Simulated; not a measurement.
# Mer-[Co(NCS)3(NH3)3]- (C₃H₉CoN₆S₃−): the relaxed shape and its frontier levels

Aim: characterise mer-[Co(NCS)3(NH3)3]- (C₃H₉CoN₆S₃−) as a quartet: its structure, frontier levels and distribution of charge and spin.

Program: an electronic-structure code, Gaussian basis. Level of theory: UKS PBE0-D4/def2-TZVP. These are calculated values, not measurements.

Levels to be run: a search for the lowest solution at PBE0-D4/def2-SVP; a single point at PBE0-D4/def2-TZVP.

2 further runs of the same task are left out: 2 set aside as unsound or not needed.

## Step 1: The geometry

The geometry is that of the quartet, from an earlier relaxation (PBE-D4/def2-SVP).

22 atoms, charge -1, spin multiplicity 4.

Atoms are counted from 1 here; the program's logs count them from 0.

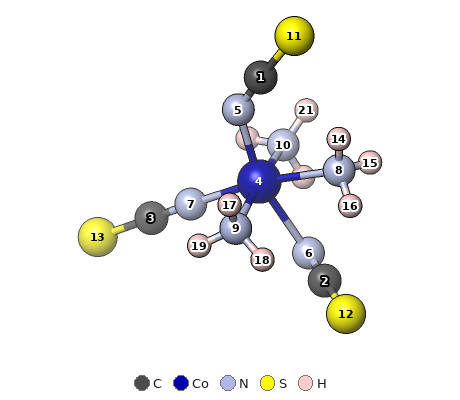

The structure; carbon dark grey, cobalt blue, nitrogen light blue, sulfur yellow, hydrogen pink; atoms are numbered from 1 in the order of the file.

No spin-orbit coupling is included. The ion is computed in the gas phase, without counter-ions or solvent.

Bonds by kind at the end (by distance):

```tsv
bond	count	shortest (Å)	longest (Å)
Co–N	6	2.000	2.348
C–N	3	1.198	1.200
C–S	3	1.629	1.646
H–N	9	1.027	1.037
```

## Step 2: Searching for the lowest solution, PBE0-D4/def2-SVP

start.molden holds the orbitals of an earlier run on this state, given as this run's starting guess.

in.yaml

```yaml
crystal:
  periodic: [false, false, false]
  atoms:
    - {symbol: C, position_ang: [-1.043137, 0.399325, 2.831718]}
    - {symbol: C, position_ang: [-0.533088, 0.054749, -2.646338]}
    - {symbol: C, position_ang: [3.477032, -0.127982, -0.081375]}
    - {symbol: Co, position_ang: [0.288266, -0.112863, 0.155537]}
    - {symbol: N, position_ang: [-0.068915, 0.261688, 2.144035]}
    - {symbol: N, position_ang: [0.077731, -0.805377, -2.077745]}
    - {symbol: N, position_ang: [2.284624, -0.081662, 0.032857]}
    - {symbol: N, position_ang: [-1.925588, -0.074845, -0.055631]}
    - {symbol: N, position_ang: [0.239027, 1.994091, -0.332826]}
    - {symbol: N, position_ang: [0.446460, -2.246211, 0.380302]}
    - {symbol: S, position_ang: [-2.426130, 0.574488, 3.685661]}
    - {symbol: S, position_ang: [-1.419202, 1.281421, -3.294455]}
    - {symbol: S, position_ang: [5.098649, -0.189801, -0.228528]}
    - {symbol: H, position_ang: [-2.402242, 0.255269, 0.799124]}
    - {symbol: H, position_ang: [-2.317115, -0.998031, -0.281134]}
    - {symbol: H, position_ang: [-2.193254, 0.537127, -0.846256]}
    - {symbol: H, position_ang: [-0.139579, 2.569621, 0.429393]}
    - {symbol: H, position_ang: [-0.269504, 2.213327, -1.209307]}
    - {symbol: H, position_ang: [1.223301, 2.260658, -0.464387]}
    - {symbol: H, position_ang: [0.400140, -2.544078, -0.604570]}
    - {symbol: H, position_ang: [-0.200475, -2.808098, 0.947069]}
    - {symbol: H, position_ang: [1.402990, -2.412837, 0.716856]}
basis:
  gaussian: {orbitals: def2-SVP, initial_orbitals: start.molden}
total_charge: -1
magnetization: {spin_polarized: true, initial_magnetization: 3}
hamiltonian: {xc: pbe0, dispersion: d4}
output: {orbitals: {seedname: orbitals}}
```

Started as:

```console
> dft run in.yaml --threads 2 --pin off --events-out ev --progress --plain --max-ram 22528MiB --backend cuda --devices 0, --max-vram 18GiB
```

Output:

```text
Functional definition: PBE0
  name "PBE0"
  cite "Adamo & Barone, J. Chem. Phys. 110, 6158 (1999) doi:10.1063/1.478522"
  cite "Perdew, Burke & Ernzerhof, Phys. Rev. Lett. 77, 3865 (1996) doi:10.1103/PhysRevLett.77.3865"
  parent pbe
  parameter a = 0.25
  parameter kappa = 0.804
  parameter beta = 0.06672455060314922
  exchange = (1 - a)*pbe_x(kappa = kappa, mu = beta*pi^2/3) + a*exact_x
  correlation = pbe_c(beta = beta)
2577 factors; integrals over basis functions are off by at most 1.1e-3 eV
mean field evaluation 1: about -82280.4240 eV, gradient 8.7e0 eV
mean field evaluation 2: about -82280.9652 eV, gradient 6.9e-1 eV
mean field evaluation 4: about -82281.5795 eV, gradient 9.2e-2 eV
mean field evaluation 8: about -82281.5800 eV, gradient 5.9e-5 eV
mean field evaluation 16: about -82281.5800 eV, gradient 2.4e-5 eV
mean field evaluation 32: about -82281.4805 eV, gradient 1.0e0 eV
mean field evaluation 64: about -82281.5483 eV, gradient 2.0e0 eV
mean field -82281.57999343 eV, -3023.7922923006 hartree, gradient 3.5e-6 eV, S^2 3.755898; 7 other end points of the search recorded, 0 dependent functions left out
reference -82281.58003536 eV, -3023.7922938412 hartree; 74, 71 occupied and 182, 185 virtual orbitals, 2577 factors
Total energy: -82282.31735397 eV, -3023.8193898006 hartree
```

Run time: 10 s. Hardware: 1 × H100 (card shared with other runs) with 2 threads of AMD EPYC 7R13, shared host; peak host memory 0.97 GiB.

HOMO -2.48 eV, LUMO 2.29 eV (over both spins); ⟨S²⟩ 3.756 (pure: 3.75).

## Step 3: Single point, PBE0-D4/def2-TZVP

in.yaml, as its differences from that of step 2:

```diff
@@ -26,3 +26,3 @@
 basis:
-  gaussian: {orbitals: def2-SVP, initial_orbitals: start.molden}
+  gaussian: {orbitals: def2-TZVP, fitting: {mean_field: def2-universal-jkfit}, initial_orbitals: start.molden}
 total_charge: -1
@@ -30,2 +30,3 @@
 hamiltonian: {xc: pbe0, dispersion: d4}
+scf: {omitted_lower_state_checks: [starts]}
 output: {orbitals: {seedname: orbitals}}
```

Launched as before.

Output, cut to the lines that bear on the results:

```text
Functional definition: PBE0
  name "PBE0"
  cite "Adamo & Barone, J. Chem. Phys. 110, 6158 (1999) doi:10.1063/1.478522"
  cite "Perdew, Burke & Ernzerhof, Phys. Rev. Lett. 77, 3865 (1996) doi:10.1103/PhysRevLett.77.3865"
  parent pbe
[...]
1497 factors; integrals over basis functions are off by at most 4.3e-1 eV
[...]
mean field -82311.82659985 eV, -3024.9038345845 hartree, gradient 5.3e-6 eV, S^2 3.758051; 0 other end points of the search recorded, 0 dependent functions left out
reference -82311.82664282 eV, -3024.9038361638 hartree; 74, 71 occupied and 415, 418 virtual orbitals, 1497 factors
Total energy: -82312.56396144 eV, -3024.9309321231 hartree
Checks for a lower state left out: starts
```

Run time: 8 s. Hardware: 1 × H100 (card shared with other runs) with 2 threads of AMD EPYC 7R13, shared host; peak host memory 1.1 GiB.

HOMO -2.85 eV, LUMO 1.71 eV (over both spins); ⟨S²⟩ 3.758 (pure: 3.75).

Mulliken charges, from this run's orbitals:

C1 -0.01; C2 -0.07; C3 0.02; Co4 0.50; N5 -0.21; N6 -0.26; N7 -0.13; N8 -0.64; N9 -0.64; N10 -0.64; S11 -0.41; S12 -0.43; S13 -0.40; H14 0.26; H15 0.25; H16 0.25; H17 0.26; H18 0.25; H19 0.27; H20 0.28; H21 0.24; H22 0.28

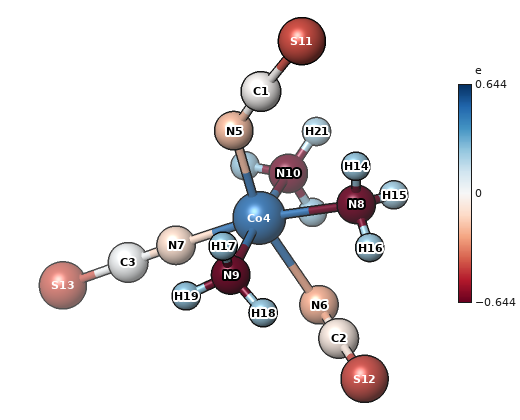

Mulliken charges, from this run's orbitals, as colours on the atoms.

Mulliken spin populations:

C1 0.02; C2 0.03; C3 0.00; Co4 2.75; N5 0.01; N6 -0.01; N7 0.03; N8 0.03; N9 0.04; N10 0.04; S11 0.02; S12 0.02; S13 0.01; H14 0.00; H15 0.00; H16 0.00; H17 0.00; H18 0.00; H19 0.00; H20 0.00; H21 0.00; H22 0.00

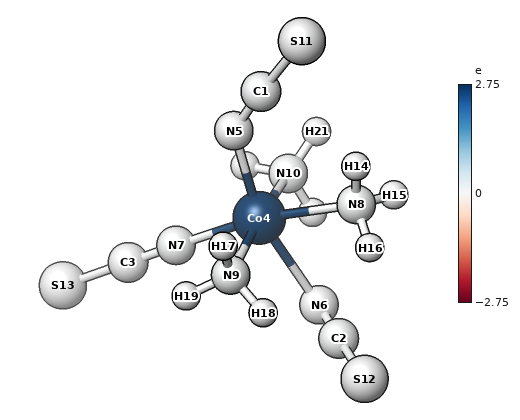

Mulliken spin populations, as colours on the atoms.

Largest Mayer bond orders: C2–N6 2.55; C1–N5 2.37; C3–N7 2.30; C3–S13 1.85; C1–S11 1.77; C2–S12 1.66; N8–H15 0.93; N10–H21 0.93; N9–H17 0.92; N10–H22 0.92.

## Step 4: Summary of results

| quantity | value |
| --- | --- |
| point group | C1 |
| near neighbours of the metal | N 2.05, N 2.35, N 2.00, N 2.22, N 2.16, N 2.15 Å |
| HOMO, LUMO at PBE0-D4/def2-TZVP (over both spins) | -2.85, 1.71 eV |
| ⟨S²⟩ | 3.758 |
| charge on the metal (Mulliken, PBE0-D4/def2-TZVP) | +0.50 e |
| spin on the metal (Mulliken) | 2.75 |

The metal has 6 near neighbours by the distance rule, from 2.00 to 2.35 Å. Of 3 unpaired electrons, 2.75 sit on the metal by Mulliken's count. No usable vibrations, so a minimum isn't proven. Whether this spin is the lowest isn't tested here. The point group is read from a loosely relaxed geometry; soft torsions can leave it below the true symmetry.
